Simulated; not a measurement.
# Relaxation around Bi on the Al site in Al₂O₃

Bi on the Al site in Al₂O₃, a crystal with space group R3̄c: charge state +1, in a supercell of 80 atoms whose total spin moment was set to 1 μB. The atoms were relaxed with PBEsol.

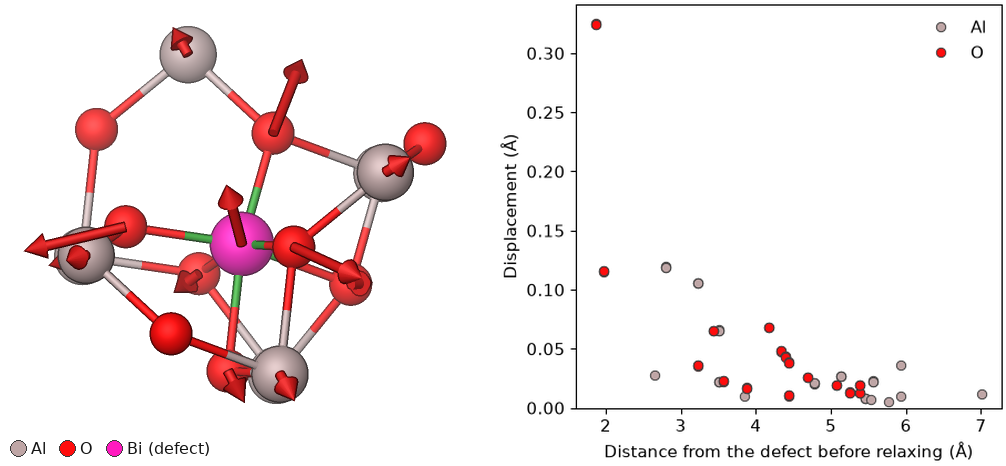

Left: the surroundings of the defect before relaxing, with arrows 5 times as long as the displacements. Right: how far each other atom moves.

The nearest neighbours of the Bi atom are six O. Their distance from it grows from 1.92 to 2.16 Å on average. Bi itself leaves the site's centre by 0.24 Å. The largest displacement of another atom is 0.33 Å; beyond 4.8 Å, half the shortest distance between a defect and its periodic image, no atom moves by more than 0.04 Å.

Measured cost: 92 s on 4 threads of Intel Xeon Platinum 8259CL at 2.50GHz (Skylake/Cascade Lake), shared host (relaxation of atoms, PBEsol, spin-polarised, Al31BiO48, 80 atoms, charge +1, k-mesh 1×1×1, cutoff 420 eV).
